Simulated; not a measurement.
**PNH (doublet): PBE, BLYP, r2SCAN, B97M-V, PBE0, B3LYP, wB97M-V, B2PLYP over vertical spin and charge gaps, def2-QZVPP**

Aim: run PNH (doublet) with these functionals over vertical spin and charge gaps, and hold them against the top wave-function level at the same points.

Method: def2-QZVPP, all electrons in the functionals, frozen cores in the correlation of double hybrids and RPA; program: unnamed code, Gaussian basis.

The runs, in order: PBE, BLYP, r2SCAN, B97M-V, PBE0, B3LYP, wB97M-V, B2PLYP, at charge 0, doublet; charge 0, quartet; charge 1, singlet; charge 1, triplet.

2 further runs of the same task are left out: 2 set aside as unsound or not needed.

### 1 What is computed

The geometry is a PBE0/def2-TZVP stationary point (not a proven minimum).

3 atoms, charge 0, spin multiplicity 2.

Atoms are counted from 1 here; the program's logs count them from 0.

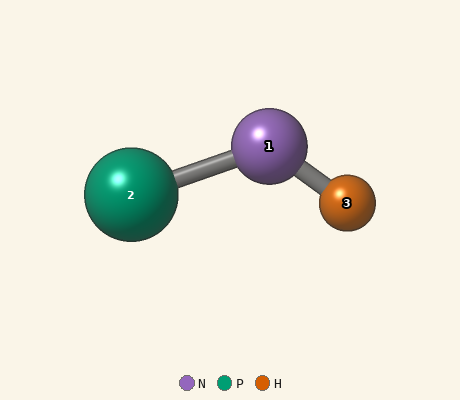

The geometry (nitrogen purple, phosphorus teal, hydrogen orange); atoms are numbered from 1 in the order of the file.

No dispersion term is added; B97M-V, wB97M-V hold VV10 nonlocal correlation. B3LYP takes the VWN-RPA correlation.

The geometry shown and the zero of energy belong to the point charge 0, doublet. The yardstick, UCCSD(T), and other wave-function levels (R restricted, U unrestricted, valence and pair active spaces) come from earlier runs.

### 2 PBE, charge 0, doublet

in.yaml

```yaml
crystal:
  periodic: [false, false, false]
  atoms:
    - {symbol: N, position_ang: [0.000000, -0.117899, 1.017231]}
    - {symbol: P, position_ang: [0.000000, 0.031932, -0.514503]}
    - {symbol: H, position_ang: [0.000000, 0.657116, 1.674759]}
basis:
  gaussian: {orbitals: "def2-QZVPP.json"}
magnetization: {spin_polarized: true, initial_magnetization: 1}
hamiltonian: {xc: {name: PBE}}
output: {orbitals: {seedname: orbitals}}
```

On the command line:

```sh
> dft run in.yaml --threads 1 --pin off --events-out ev --progress --plain --max-ram 2393MiB
```

The program printed (excerpt; [...] marks lines left out):

```text
Functional definition: PBE
  name "PBE"
  cite "Perdew, Burke & Ernzerhof, Phys. Rev. Lett. 77, 3865 (1996) doi:10.1103/PhysRevLett.77.3865"
  parent pbe
[...]
579 factors; their error is unknown
[...]
mean field -10788.84899538 eV, -396.4828876356 hartree, gradient 3.9e-5 eV, S^2 0.754096; 4 other end points of the search recorded, 0 dependent functions left out
reference -10788.84902587 eV, -396.4828887563 hartree; 12, 11 occupied and 145, 146 virtual orbitals, 579 factors
Total energy: -10788.84902587 eV, -396.4828887563 hartree
```

Wall time 3.1 s (1 thread of Intel Xeon 6975P-C, shared host).

From the report: ⟨S²⟩ of the determinant 0.754 (pure doublet: 0.75).

### 3 PBE, charge 0, quartet

in.yaml: that of step 2 with these lines changed.

```diff
@@ -8,3 +8,3 @@
   gaussian: {orbitals: "def2-QZVPP.json"}
-magnetization: {spin_polarized: true, initial_magnetization: 1}
+magnetization: {spin_polarized: true, initial_magnetization: 3}
 hamiltonian: {xc: {name: PBE}}
```

Launched as before.

The program printed (excerpt; [...] marks lines left out):

```text
Functional definition: PBE
  name "PBE"
  cite "Perdew, Burke & Ernzerhof, Phys. Rev. Lett. 77, 3865 (1996) doi:10.1103/PhysRevLett.77.3865"
  parent pbe
[...]
579 factors; their error is unknown
[...]
mean field -10785.11167588 eV, -396.3455436775 hartree, gradient 5.6e-6 eV, S^2 3.754293; 5 other end points of the search recorded, 0 dependent functions left out
reference -10785.11170695 eV, -396.3455448191 hartree; 13, 10 occupied and 144, 147 virtual orbitals, 579 factors
Total energy: -10785.11170695 eV, -396.3455448191 hartree
```

Wall time 5.5 s (1 thread of Intel Xeon 6975P-C, shared host); peak memory 0.26 GiB.

From the report: ⟨S²⟩ of the determinant 3.754 (pure quartet: 3.75).

From charge 0, doublet: +3.737 eV.

### 4 PBE, charge 1, singlet

in.yaml: that of step 3 with these lines changed.

```diff
@@ -8,3 +8,4 @@
   gaussian: {orbitals: "def2-QZVPP.json"}
-magnetization: {spin_polarized: true, initial_magnetization: 3}
+total_charge: 1
+magnetization: {spin_polarized: true, initial_magnetization: 0}
 hamiltonian: {xc: {name: PBE}}
```

Launched as before.

The program printed (excerpt; [...] marks lines left out):

```text
Functional definition: PBE
  name "PBE"
  cite "Perdew, Burke & Ernzerhof, Phys. Rev. Lett. 77, 3865 (1996) doi:10.1103/PhysRevLett.77.3865"
  parent pbe
[...]
579 factors; their error is unknown
[...]
mean field -10780.75350554 eV, -396.1853838716 hartree, gradient 9.6e-6 eV, S^2 0.000000; 0 other end points of the search recorded, 0 dependent functions left out
reference -10780.75353591 eV, -396.1853849875 hartree; 11, 11 occupied and 146, 146 virtual orbitals, 579 factors
Total energy: -10780.75353591 eV, -396.1853849875 hartree
```

It took 1.5 s on 1 thread of Intel Xeon 6975P-C, shared host.

From the report: ⟨S²⟩ of the determinant 0.000 (pure singlet: 0.00).

From charge 0, doublet: +8.095 eV.

### 5 PBE, charge 1, triplet

in.yaml: that of step 4 with these lines changed.

```diff
@@ -9,3 +9,3 @@
 total_charge: 1
-magnetization: {spin_polarized: true, initial_magnetization: 0}
+magnetization: {spin_polarized: true, initial_magnetization: 2}
 hamiltonian: {xc: {name: PBE}}
```

Same command.

The program printed (excerpt; [...] marks lines left out):

```text
Functional definition: PBE
  name "PBE"
  cite "Perdew, Burke & Ernzerhof, Phys. Rev. Lett. 77, 3865 (1996) doi:10.1103/PhysRevLett.77.3865"
  parent pbe
[...]
579 factors; their error is unknown
[...]
mean field -10777.42260658 eV, -396.0629755925 hartree, gradient 1.5e-5 eV, S^2 2.004699; 10 other end points of the search recorded, 0 dependent functions left out
reference -10777.42263933 eV, -396.0629767960 hartree; 12, 10 occupied and 145, 147 virtual orbitals, 579 factors
Total energy: -10777.42263933 eV, -396.0629767960 hartree
```

It took 8.5 s on 1 thread of Intel Xeon 6975P-C, shared host; peak memory 0.28 GiB.

From the report: ⟨S²⟩ of the determinant 2.005 (pure triplet: 2.00).

From charge 0, doublet: +11.426 eV.

### 6 BLYP, charge 0, doublet

in.yaml

```yaml
crystal:
  periodic: [false, false, false]
  atoms:
    - {symbol: N, position_ang: [0.000000, -0.117899, 1.017231]}
    - {symbol: P, position_ang: [0.000000, 0.031932, -0.514503]}
    - {symbol: H, position_ang: [0.000000, 0.657116, 1.674759]}
basis:
  gaussian: {orbitals: "def2-QZVPP.json"}
magnetization: {spin_polarized: true, initial_magnetization: 1}
hamiltonian: {xc: {name: BLYP}}
```

Same command.

The program printed (excerpt; [...] marks lines left out):

```text
Functional definition: BLYP
  name "BLYP"
  cite "Becke, Phys. Rev. A 38, 3098 (1988) doi:10.1103/PhysRevA.38.3098"
  cite "Lee, Yang & Parr, Phys. Rev. B 37, 785 (1988) doi:10.1103/PhysRevB.37.785"
[...]
579 factors; their error is unknown
[...]
mean field -10794.74380566 eV, -396.6995179178 hartree, gradient 2.6e-5 eV, S^2 0.753330; 5 other end points of the search recorded, 0 dependent functions left out
reference -10794.74404538 eV, -396.6995267273 hartree; 12, 11 occupied and 145, 146 virtual orbitals, 579 factors
Total energy: -10794.74404538 eV, -396.6995267273 hartree
```

Wall time 3.2 s (1 thread of Intel Xeon 6975P-C, shared host).

From the report: ⟨S²⟩ of the determinant 0.753 (pure doublet: 0.75).

### 7 BLYP, charge 0, quartet

in.yaml: that of step 6 with these lines changed.

```diff
@@ -8,3 +8,3 @@
   gaussian: {orbitals: "def2-QZVPP.json"}
-magnetization: {spin_polarized: true, initial_magnetization: 1}
+magnetization: {spin_polarized: true, initial_magnetization: 3}
 hamiltonian: {xc: {name: BLYP}}
```

Same command.

The program printed (excerpt; [...] marks lines left out):

```text
Functional definition: BLYP
  name "BLYP"
  cite "Becke, Phys. Rev. A 38, 3098 (1988) doi:10.1103/PhysRevA.38.3098"
  cite "Lee, Yang & Parr, Phys. Rev. B 37, 785 (1988) doi:10.1103/PhysRevB.37.785"
[...]
579 factors; their error is unknown
[...]
mean field -10790.91360920 eV, -396.5587607940 hartree, gradient 6.8e-6 eV, S^2 3.754497; 5 other end points of the search recorded, 0 dependent functions left out
reference -10790.91384787 eV, -396.5587695652 hartree; 13, 10 occupied and 144, 147 virtual orbitals, 579 factors
Total energy: -10790.91384787 eV, -396.5587695652 hartree
```

It took 5.5 s on 1 thread of Intel Xeon 6975P-C, shared host; peak memory 0.26 GiB.

From the report: ⟨S²⟩ of the determinant 3.754 (pure quartet: 3.75).

From charge 0, doublet: +3.830 eV.

### 8 BLYP, charge 1, singlet

in.yaml: that of step 7 with these lines changed.

```diff
@@ -8,3 +8,4 @@
   gaussian: {orbitals: "def2-QZVPP.json"}
-magnetization: {spin_polarized: true, initial_magnetization: 3}
+total_charge: 1
+magnetization: {spin_polarized: true, initial_magnetization: 0}
 hamiltonian: {xc: {name: BLYP}}
```

The command is unchanged.

The program printed (excerpt; [...] marks lines left out):

```text
Functional definition: BLYP
  name "BLYP"
  cite "Becke, Phys. Rev. A 38, 3098 (1988) doi:10.1103/PhysRevA.38.3098"
  cite "Lee, Yang & Parr, Phys. Rev. B 37, 785 (1988) doi:10.1103/PhysRevB.37.785"
[...]
579 factors; their error is unknown
[...]
mean field -10786.80415351 eV, -396.4077410830 hartree, gradient 2.2e-5 eV, S^2 0.000000; 0 other end points of the search recorded, 0 dependent functions left out
reference -10786.80439434 eV, -396.4077499334 hartree; 11, 11 occupied and 146, 146 virtual orbitals, 579 factors
Total energy: -10786.80439434 eV, -396.4077499334 hartree
```

It took 1.6 s on 1 thread of Intel Xeon 6975P-C, shared host.

From the report: ⟨S²⟩ of the determinant 0.000 (pure singlet: 0.00).

From charge 0, doublet: +7.940 eV.

### 9 BLYP, charge 1, triplet

in.yaml: that of step 8 with these lines changed.

```diff
@@ -9,3 +9,3 @@
 total_charge: 1
-magnetization: {spin_polarized: true, initial_magnetization: 0}
+magnetization: {spin_polarized: true, initial_magnetization: 2}
 hamiltonian: {xc: {name: BLYP}}
```

Same command.

The program printed (excerpt; [...] marks lines left out):

```text
Functional definition: BLYP
  name "BLYP"
  cite "Becke, Phys. Rev. A 38, 3098 (1988) doi:10.1103/PhysRevA.38.3098"
  cite "Lee, Yang & Parr, Phys. Rev. B 37, 785 (1988) doi:10.1103/PhysRevB.37.785"
[...]
579 factors; their error is unknown
[...]
mean field -10783.42995392 eV, -396.2837415353 hartree, gradient 4.6e-6 eV, S^2 2.004203; 10 other end points of the search recorded, 0 dependent functions left out
reference -10783.43019620 eV, -396.2837504387 hartree; 12, 10 occupied and 145, 147 virtual orbitals, 579 factors
Total energy: -10783.43019620 eV, -396.2837504387 hartree
```

Wall time 9 s (1 thread of Intel Xeon 6975P-C, shared host); peak memory 0.28 GiB.

From the report: ⟨S²⟩ of the determinant 2.004 (pure triplet: 2.00).

From charge 0, doublet: +11.314 eV.

### 10 r2SCAN, charge 0, doublet

in.yaml: that of step 9 with these lines changed.

```diff
@@ -8,4 +8,3 @@
   gaussian: {orbitals: "def2-QZVPP.json"}
-total_charge: 1
-magnetization: {spin_polarized: true, initial_magnetization: 2}
-hamiltonian: {xc: {name: BLYP}}
+magnetization: {spin_polarized: true, initial_magnetization: 1}
+hamiltonian: {xc: {name: r2SCAN}}
```

Launched as before.

The program printed (excerpt; [...] marks lines left out):

```text
Functional definition: r2SCAN
  name "r2SCAN"
  cite "Furness, Kaplan, Ning, Perdew & Sun, J. Phys. Chem. Lett. 11, 8208 (2020) doi:10.1021/acs.jpclett.0c02405"
  cite "Furness, Kaplan, Ning, Perdew & Sun, J. Phys. Chem. Lett. 11, 9248 (2020) doi:10.1021/acs.jpclett.0c03077"
  parent r2scan
[...]
579 factors; their error is unknown
[...]
mean field -10793.18317486 eV, -396.6421657940 hartree, gradient 2.4e-5 eV, S^2 0.758063; 4 other end points of the search recorded, 0 dependent functions left out
reference -10793.18318611 eV, -396.6421662070 hartree; 12, 11 occupied and 145, 146 virtual orbitals, 579 factors
Total energy: -10793.18318611 eV, -396.6421662070 hartree
```

Run time: 6 s. Hardware: 1 thread of Intel Xeon 6975P-C, shared host; peak memory 0.26 GiB.

From the report: ⟨S²⟩ of the determinant 0.758 (pure doublet: 0.75).

### 11 r2SCAN, charge 0, quartet

in.yaml: that of step 10 with these lines changed.

```diff
@@ -8,3 +8,3 @@
   gaussian: {orbitals: "def2-QZVPP.json"}
-magnetization: {spin_polarized: true, initial_magnetization: 1}
+magnetization: {spin_polarized: true, initial_magnetization: 3}
 hamiltonian: {xc: {name: r2SCAN}}
```

Same command.

The program printed (excerpt; [...] marks lines left out):

```text
Functional definition: r2SCAN
  name "r2SCAN"
  cite "Furness, Kaplan, Ning, Perdew & Sun, J. Phys. Chem. Lett. 11, 8208 (2020) doi:10.1021/acs.jpclett.0c02405"
  cite "Furness, Kaplan, Ning, Perdew & Sun, J. Phys. Chem. Lett. 11, 9248 (2020) doi:10.1021/acs.jpclett.0c03077"
  parent r2scan
[...]
579 factors; their error is unknown
[...]
mean field -10789.68604848 eV, -396.5136487698 hartree, gradient 3.5e-6 eV, S^2 3.771566; 3 other end points of the search recorded, 0 dependent functions left out
reference -10789.68605985 eV, -396.5136491877 hartree; 13, 10 occupied and 144, 147 virtual orbitals, 579 factors
Total energy: -10789.68605985 eV, -396.5136491877 hartree
```

Run time: 12 s. Hardware: 1 thread of Intel Xeon 6975P-C, shared host; peak memory 0.28 GiB.

From the report: ⟨S²⟩ of the determinant 3.772 (pure quartet: 3.75).

From charge 0, doublet: +3.497 eV.

### 12 r2SCAN, charge 1, singlet

in.yaml: that of step 11 with these lines changed.

```diff
@@ -8,3 +8,4 @@
   gaussian: {orbitals: "def2-QZVPP.json"}
-magnetization: {spin_polarized: true, initial_magnetization: 3}
+total_charge: 1
+magnetization: {spin_polarized: true, initial_magnetization: 0}
 hamiltonian: {xc: {name: r2SCAN}}
```

The command is unchanged.

The program printed (excerpt; [...] marks lines left out):

```text
Functional definition: r2SCAN
  name "r2SCAN"
  cite "Furness, Kaplan, Ning, Perdew & Sun, J. Phys. Chem. Lett. 11, 8208 (2020) doi:10.1021/acs.jpclett.0c02405"
  cite "Furness, Kaplan, Ning, Perdew & Sun, J. Phys. Chem. Lett. 11, 9248 (2020) doi:10.1021/acs.jpclett.0c03077"
  parent r2scan
[...]
579 factors; their error is unknown
[...]
mean field -10784.93114826 eV, -396.3389094095 hartree, gradient 6.6e-5 eV, S^2 0.000000; 1 other end points of the search recorded, 0 dependent functions left out
reference -10784.93115908 eV, -396.3389098073 hartree; 11, 11 occupied and 146, 146 virtual orbitals, 579 factors
Total energy: -10784.93115908 eV, -396.3389098073 hartree
```

It took 2.9 s on 1 thread of Intel Xeon 6975P-C, shared host; peak memory 0.25 GiB.

From the report: ⟨S²⟩ of the determinant 0.000 (pure singlet: 0.00).

From charge 0, doublet: +8.252 eV.

### 13 r2SCAN, charge 1, triplet

in.yaml: that of step 12 with these lines changed.

```diff
@@ -9,3 +9,3 @@
 total_charge: 1
-magnetization: {spin_polarized: true, initial_magnetization: 0}
+magnetization: {spin_polarized: true, initial_magnetization: 2}
 hamiltonian: {xc: {name: r2SCAN}}
```

Launched as before.

The program printed (excerpt; [...] marks lines left out):

```text
Functional definition: r2SCAN
  name "r2SCAN"
  cite "Furness, Kaplan, Ning, Perdew & Sun, J. Phys. Chem. Lett. 11, 8208 (2020) doi:10.1021/acs.jpclett.0c02405"
  cite "Furness, Kaplan, Ning, Perdew & Sun, J. Phys. Chem. Lett. 11, 9248 (2020) doi:10.1021/acs.jpclett.0c03077"
  parent r2scan
[...]
579 factors; their error is unknown
[...]
mean field -10781.87645844 eV, -396.2266516291 hartree, gradient 9.0e-6 eV, S^2 2.012990; 4 other end points of the search recorded, 0 dependent functions left out
reference -10781.87647002 eV, -396.2266520549 hartree; 12, 10 occupied and 145, 147 virtual orbitals, 579 factors
Total energy: -10781.87647002 eV, -396.2266520549 hartree
```

It took 10 s on 1 thread of Intel Xeon 6975P-C, shared host; peak memory 0.3 GiB.

From the report: ⟨S²⟩ of the determinant 2.013 (pure triplet: 2.00).

From charge 0, doublet: +11.307 eV.

(Continued in part 2 of 3.)
